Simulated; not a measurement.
**Run report: PF5, molecular dynamics (part 1 of 2)**

PF5, SMILES FP(F)(F)(F)F, computed with RKS PBE/def2-SVP.

The geometry comes from this level: PBE0-D4/def2-TZVP. Figures and captions count atoms from 1; the log counts them from 0 in places.

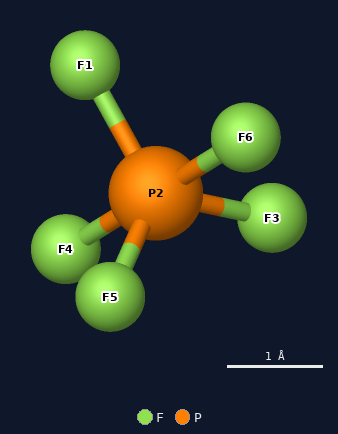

Fig. 1: The input geometry (ball-and-stick view, seen at a tilt; atoms are numbered from 1 in the order of the input). Bond lengths as drawn: F–P 1.54 to 1.58 Å.

**Results in brief**

| quantity | value |
| --- | --- |
| outcome | finished |
| mean temperature over the second half | 612 K |
| trajectory | 30 steps, 30 fs |
| ensemble | nvt_nose_hoover |
| temperature in the input | 1000 K |
| time step | 1 fs |
| potential energy (last step) | −22845.4009 eV |
| SCF solution under orbital rotations (last step) | stable |
| largest force (length of the vector) (last step) | 2.746 eV/Å |
| dipole moment (last step) | 0.12 D |
| hardware | 4 threads of Arm Neoverse V1, 23 GiB of memory available, shared host |
| wall time | 20 s (CPU time 73 s) |
| peak memory | 0.38 GiB |

So short a trajectory is not equilibrated. The mean temperature stays far from the 1000 K of the thermostat over the second half: the run isn't equilibrated.

**The input**
```yaml
crystal:
  periodic: [false, false, false]
  atoms:
    - {symbol: F, position_ang: [-0.029724, -1.188604, 0.981755]}
    - {symbol: P, position_ang: [0.000004, 0.000004, -0.000001]}
    - {symbol: F, position_ang: [-1.313889, 0.531263, -0.607423]}
    - {symbol: F, position_ang: [0.153697, -1.003060, -1.209737]}
    - {symbol: F, position_ang: [1.343607, 0.657354, -0.374339]}
    - {symbol: F, position_ang: [-0.153695, 1.003053, 1.209746]}
basis:
  gaussian: {orbitals: def2-SVP}
hamiltonian: {xc: {name: PBE}}
md: {timestep: 1 fs, n_steps: 30, ensemble: nvt_nose_hoover, temperature: 1000, initial_velocities: maxwell_boltzmann, seed: 65}
```

Command:
```bash
dft run in.yaml --threads 4 --pin off --events-out ev --progress --plain --max-ram 10444MiB
```

**Output**
```
Functional definition: PBE
  name "PBE"
  cite "Perdew, Burke & Ernzerhof, Phys. Rev. Lett. 77, 3865 (1996) doi:10.1103/PhysRevLett.77.3865"
  parent pbe
  parameter kappa = 0.804
  parameter beta = 0.06672455060314922
  exchange = pbe_x(kappa = kappa, mu = beta*pi^2/3)
  correlation = pbe_c(beta = beta)
947 factors; their error is unknown
mean field evaluation 1: about -22839.8817 eV, gradient 6.2e1 eV
mean field evaluation 2: about -22828.4219 eV, gradient 1.1e2 eV
mean field evaluation 4: about -22845.6681 eV, gradient 2.6e0 eV
mean field evaluation 8: about -22845.6218 eV, gradient 6.6e-3 eV
mean field -22845.62182282 eV, -839.5611166700 hartree, gradient 4.2e-5 eV, S^2 0.000000; 0 other end points of the search recorded, 0 dependent functions left out
the calculation of the forces begins
reference -22845.62183545 eV, -839.5611171340 hartree; 30, 30 occupied and 58, 58 virtual orbitals, 947 factors
md step     0: t =     0.00 fs  T =  1000.0 K  F+E_penalty+E_count = -22845.62182282 eV  E_kin = 0.517040 eV  conserved = -22845.10478282 eV  (24 SCF iters)
these checks for a lower state are left out or cut short: starts, cluster_reference, orbital_swaps, neighbouring_geometries, increment
947 factors; their error is unknown
mean field evaluation 16: about -22845.6378 eV, gradient 5.0e-3 eV
mean field -22845.58136428 eV, -839.5596298460 hartree, gradient 3.0e-5 eV, S^2 0.000000; 0 other end points of the search recorded, 0 dependent functions left out
the calculation of the forces begins
reference -22845.58137694 eV, -839.5596303112 hartree; 30, 30 occupied and 58, 58 virtual orbitals, 947 factors
md step     1: t =     1.00 fs  T =   922.1 K  F+E_penalty+E_count = -22845.58136428 eV  E_kin = 0.476772 eV  conserved = -22845.10459317 eV  (23 SCF iters)
[... from here on the SCF iterations and repeated set-up lines of each step are left out, up to the last step ...]
md step     2: t =     2.00 fs  T =   839.0 K  F+E_penalty+E_count = -22845.53814546 eV  E_kin = 0.433781 eV  conserved = -22845.10437293 eV  (23 SCF iters)
md step     3: t =     3.00 fs  T =   757.8 K  F+E_penalty+E_count = -22845.49591785 eV  E_kin = 0.391806 eV  conserved = -22845.10414124 eV  (23 SCF iters)
md step     4: t =     4.00 fs  T =   685.9 K  F+E_penalty+E_count = -22845.45852171 eV  E_kin = 0.354661 eV  conserved = -22845.10392637 eV  (23 SCF iters)
md step     5: t =     5.00 fs  T =   630.1 K  F+E_penalty+E_count = -22845.42944457 eV  E_kin = 0.325806 eV  conserved = -22845.10375854 eV  (23 SCF iters)
md step     6: t =     6.00 fs  T =   595.5 K  F+E_penalty+E_count = -22845.41135003 eV  E_kin = 0.307878 eV  conserved = -22845.10366592 eV  (23 SCF iters)
md step     7: t =     7.00 fs  T =   584.6 K  F+E_penalty+E_count = -22845.40565579 eV  E_kin = 0.302280 eV  conserved = -22845.10366546 eV  (24 SCF iters)
md step     8: t =     8.00 fs  T =   597.5 K  F+E_penalty+E_count = -22845.41226921 eV  E_kin = 0.308918 eV  conserved = -22845.10376270 eV  (24 SCF iters)
md step     9: t =     9.00 fs  T =   630.8 K  F+E_penalty+E_count = -22845.42953833 eV  E_kin = 0.326158 eV  conserved = -22845.10394352 eV  (25 SCF iters)
md step    10: t =    10.00 fs  T =   678.9 K  F+E_penalty+E_count = -22845.45446846 eV  E_kin = 0.351038 eV  conserved = -22845.10418018 eV  (23 SCF iters)
md step    11: t =    11.00 fs  T =   734.4 K  F+E_penalty+E_count = -22845.48315629 eV  E_kin = 0.379696 eV  conserved = -22845.10443613 eV  (23 SCF iters)
md step    12: t =    12.00 fs  T =   789.0 K  F+E_penalty+E_count = -22845.51135995 eV  E_kin = 0.407927 eV  conserved = -22845.10467238 eV  (23 SCF iters)
md step    13: t =    13.00 fs  T =   835.1 K  F+E_penalty+E_count = -22845.53509557 eV  E_kin = 0.431777 eV  conserved = -22845.10485769 eV  (23 SCF iters)
md step    14: t =    14.00 fs  T =   866.5 K  F+E_penalty+E_count = -22845.55114094 eV  E_kin = 0.448038 eV  conserved = -22845.10497096 eV  (23 SCF iters)
md step    15: t =    15.00 fs  T =   879.2 K  F+E_penalty+E_count = -22845.55737837 eV  E_kin = 0.454594 eV  conserved = -22845.10500220 eV  (24 SCF iters)
md step    16: t =    16.00 fs  T =   871.4 K  F+E_penalty+E_count = -22845.55295021 eV  E_kin = 0.450574 eV  conserved = -22845.10495722 eV  (24 SCF iters)
md step    17: t =    17.00 fs  T =   843.9 K  F+E_penalty+E_count = -22845.53822014 eV  E_kin = 0.436323 eV  conserved = -22845.10484594 eV  (25 SCF iters)
md step    18: t =    18.00 fs  T =   799.2 K  F+E_penalty+E_count = -22845.51461202 eV  E_kin = 0.413241 eV  conserved = -22845.10468572 eV  (26 SCF iters)
md step    19: t =    19.00 fs  T =   741.8 K  F+E_penalty+E_count = -22845.48435350 eV  E_kin = 0.383533 eV  conserved = -22845.10449563 eV  (25 SCF iters)
md step    20: t =    20.00 fs  T =   676.8 K  F+E_penalty+E_count = -22845.45018628 eV  E_kin = 0.349918 eV  conserved = -22845.10429409 eV  (27 SCF iters)
md step    21: t =    21.00 fs  T =   609.9 K  F+E_penalty+E_count = -22845.41507863 eV  E_kin = 0.315348 eV  conserved = -22845.10409724 eV  (25 SCF iters)
md step    22: t =    22.00 fs  T =   546.9 K  F+E_penalty+E_count = -22845.38196722 eV  E_kin = 0.282745 eV  conserved = -22845.10391897 eV  (24 SCF iters)
md step    23: t =    23.00 fs  T =   492.8 K  F+E_penalty+E_count = -22845.35353979 eV  E_kin = 0.254788 eV  conserved = -22845.10376934 eV  (26 SCF iters)
md step    24: t =    24.00 fs  T =   452.1 K  F+E_penalty+E_count = -22845.33206790 eV  E_kin = 0.233748 eV  conserved = -22845.10365574 eV  (26 SCF iters)
md step    25: t =    25.00 fs  T =   428.1 K  F+E_penalty+E_count = -22845.31928386 eV  E_kin = 0.221358 eV  conserved = -22845.10358254 eV  (26 SCF iters)
md step    26: t =    26.00 fs  T =   423.1 K  F+E_penalty+E_count = -22845.31629982 eV  E_kin = 0.218741 eV  conserved = -22845.10355323 eV  (26 SCF iters)
md step    27: t =    27.00 fs  T =   437.8 K  F+E_penalty+E_count = -22845.32355665 eV  E_kin = 0.226350 eV  conserved = -22845.10356860 eV  (26 SCF iters)
md step    28: t =    28.00 fs  T =   471.8 K  F+E_penalty+E_count = -22845.34080481 eV  E_kin = 0.243954 eV  conserved = -22845.10362863 eV  (25 SCF iters)
md step    29: t =    29.00 fs  T =   523.4 K  F+E_penalty+E_count = -22845.36710739 eV  E_kin = 0.270637 eV  conserved = -22845.10373084 eV  (24 SCF iters)
these checks for a lower state are left out or cut short: starts, cluster_reference, orbital_swaps, neighbouring_geometries, increment
947 factors; their error is unknown
mean field -22845.40087238 eV, -839.5529968911 hartree, gradient 2.6e-5 eV, S^2 0.000000; 0 other end points of the search recorded, 0 dependent functions left out
the calculation of the forces begins
reference -22845.40088396 eV, -839.5529973165 hartree; 30, 30 occupied and 58, 58 virtual orbitals, 947 factors
947 factors; their error is unknown
mean field evaluation 192: about -22845.4521 eV, gradient 1.1e-1 eV
mean field -22845.40087238 eV, -839.5529968911 hartree, gradient 2.6e-5 eV, S^2 0.000000; 1 other end points of the search recorded, 0 dependent functions left out
the calculation of the forces begins
reference -22845.40088396 eV, -839.5529973165 hartree; 30, 30 occupied and 58, 58 virtual orbitals, 947 factors
md step    30: t =    30.00 fs  T =   589.6 K  F+E_penalty+E_count = -22845.40087238 eV  E_kin = 0.304831 eV  conserved = -22845.10387212 eV  (27 SCF iters)
```

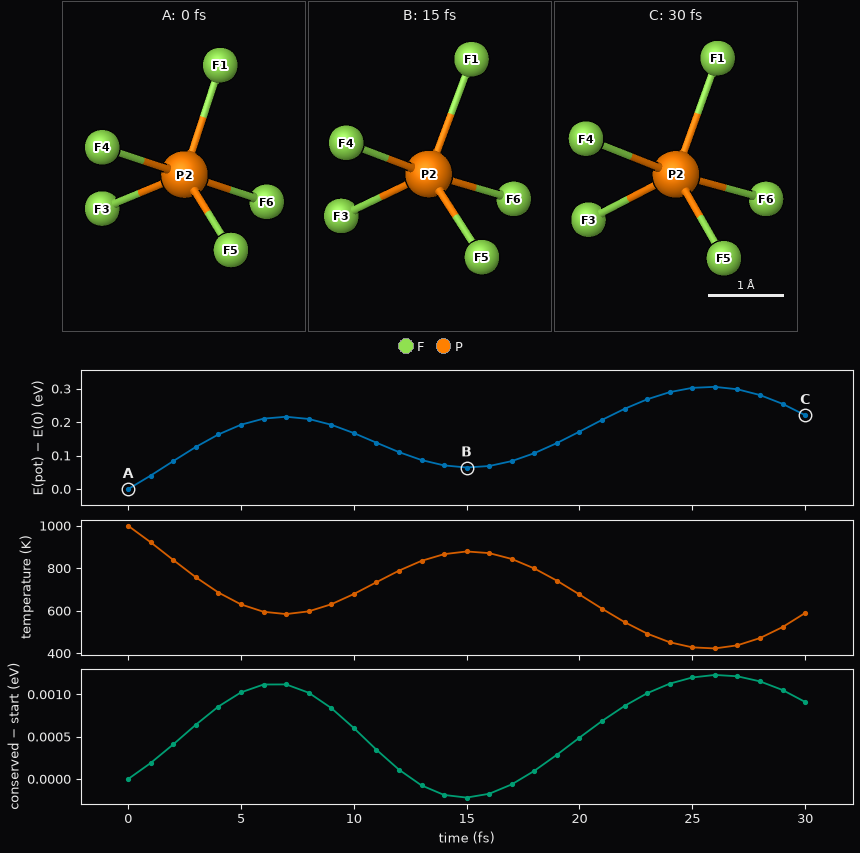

Fig. 2: Frames of the molecular dynamics (ball-and-stick, seen at a tilt) above the curves, on which the letters mark them. The trajectory kept here has 31 frames over 30 fs. The temperature starts at 1000 K, ranges from 423 to 1000 K and averages 612 K over the second half. The potential energy ends 0.221 eV above its first value. The conserved quantity stays within 0.0014 eV. After an unweighted best fit of the last frame on the first, the root-mean-square displacement is 0.13 Å.

```
Total energy: -22845.40088396 eV, -839.5529973165 hartree
Atom 0 at     0.031784    -1.273340     1.058947 Å, force    -0.088586     1.420583    -1.223362 eV/Å
Atom 1 at    -0.009896    -0.001772     0.000872 Å, force     0.308177    -0.425201     0.206620 eV/Å
Atom 2 at    -1.319354     0.638938    -0.728314 Å, force     1.127115    -0.525829     0.953358 eV/Å
Atom 3 at     0.101648    -1.146184    -1.266959 Å, force     0.061067     1.966792     1.915332 eV/Å
Atom 4 at     1.372789     0.761530    -0.409074 Å, force    -1.349955    -1.090815     0.175310 eV/Å
Atom 5 at    -0.170730     1.021958     1.343979 Å, force    -0.057818    -1.345530    -2.027258 eV/Å
Dipole moment:    -0.017033     0.017364    -0.007630 e Å
```

**Trajectory as extended XYZ (Å, eV, eV/Å), 31 frames, from step=0 to step=30**
```
6
Properties=species:S:1:pos:R:3:forces:R:3 step=0 time_fs=0.0 energy=-22845.62182 temperature=1000.0
F    -0.0297   -1.1886    0.9818   -0.0425  -1.7025   1.4062
P     0.0000    0.0000    0.0000   -0.0002  -0.0003   0.0002
F    -1.3139    0.5313   -0.6074   -1.8821   0.7611  -0.8702
F     0.1537   -1.0031   -1.2097    0.1596  -1.0412  -1.2559
F     1.3436    0.6574   -0.3743    1.9247   0.9417  -0.5363
F    -0.1537    1.0031    1.2097   -0.1595   1.0413   1.2558
6
Properties=species:S:1:pos:R:3:forces:R:3 step=1 time_fs=1.0 energy=-22845.58136 temperature=922.1
F    -0.0272   -1.1873    0.9843   -0.0445  -1.7951   1.4138
P     0.0000   -0.0019   -0.0017   -0.1190   0.1024   0.0282
F    -1.3143    0.5348   -0.6129   -1.7868   0.7349  -0.8099
F     0.1486   -0.9995   -1.2000    0.2554  -1.3307  -1.6348
F     1.3412    0.6635   -0.3696    1.9977   0.8871  -0.6656
F    -0.1483    0.9916    1.2009   -0.3029   1.4016   1.6682
6
Properties=species:S:1:pos:R:3:forces:R:3 step=2 time_fs=2.0 energy=-22845.53814 temperature=839.0
F    -0.0248   -1.1870    0.9875   -0.0450  -1.8436   1.3830
P    -0.0001   -0.0037   -0.0033   -0.2256   0.2060   0.0606
F    -1.3156    0.5387   -0.6187   -1.6492   0.6913  -0.7290
F     0.1436   -0.9966   -1.1910    0.3463  -1.6051  -1.9937
F     1.3399    0.6701   -0.3652    2.0196   0.8063  -0.7830
F    -0.1430    0.9808    1.1929   -0.4461   1.7452   2.0621
6
Properties=species:S:1:pos:R:3:forces:R:3 step=3 time_fs=3.0 energy=-22845.49592 temperature=757.8
F    -0.0223   -1.1875    0.9914   -0.0446  -1.8453   1.3128
P    -0.0002   -0.0055   -0.0050   -0.3129   0.3072   0.0991
F    -1.3177    0.5430   -0.6250   -1.4748   0.6319  -0.6304
F     0.1388   -0.9945   -1.1831    0.4295  -1.8525  -2.3178
F     1.3396    0.6771   -0.3611    1.9879   0.6996  -0.8858
F    -0.1379    0.9709    1.1859   -0.5851   2.0591   2.4221
6
Properties=species:S:1:pos:R:3:forces:R:3 step=4 time_fs=4.0 energy=-22845.45852 temperature=685.9
F    -0.0199   -1.1890    0.9960   -0.0435  -1.7996   1.2040
P    -0.0005   -0.0072   -0.0066   -0.3758   0.4024   0.1443
F    -1.3206    0.5476   -0.6315   -1.2702   0.5587  -0.5172
F     0.1342   -0.9933   -1.1764    0.5023  -2.0604  -2.5918
F     1.3403    0.6844   -0.3576    1.9029   0.5690  -0.9716
F    -0.1332    0.9620    1.1801   -0.7159   2.3299   2.7322
6
Properties=species:S:1:pos:R:3:forces:R:3 step=5 time_fs=5.0 energy=-22845.42945 temperature=630.1
F    -0.0175   -1.1914    1.0012   -0.0422  -1.7078   1.0592
P    -0.0008   -0.0087   -0.0081   -0.4119   0.4880   0.1958
F    -1.3242    0.5525   -0.6383   -1.0420   0.4739  -0.3927
F     0.1298   -0.9932   -1.1709    0.5626  -2.2169  -2.8012
F     1.3419    0.6921   -0.3545    1.7674   0.4174  -1.0387
F    -0.1288    0.9544    1.1758   -0.8341   2.5454   2.9775
6
Properties=species:S:1:pos:R:3:forces:R:3 step=6 time_fs=6.0 energy=-22845.41135 temperature=595.5
F    -0.0151   -1.1947    1.0069   -0.0411  -1.5734   0.8828
P    -0.0013   -0.0101   -0.0096   -0.4206   0.5607   0.2520
F    -1.3282    0.5576   -0.6453   -0.7971   0.3798  -0.2603
F     0.1258   -0.9943   -1.1669    0.6088  -2.3117  -2.9341
F     1.3445    0.6999   -0.3519    1.5862   0.2491  -1.0859
F    -0.1248    0.9480    1.1729   -0.9361   2.6955   3.1455
```
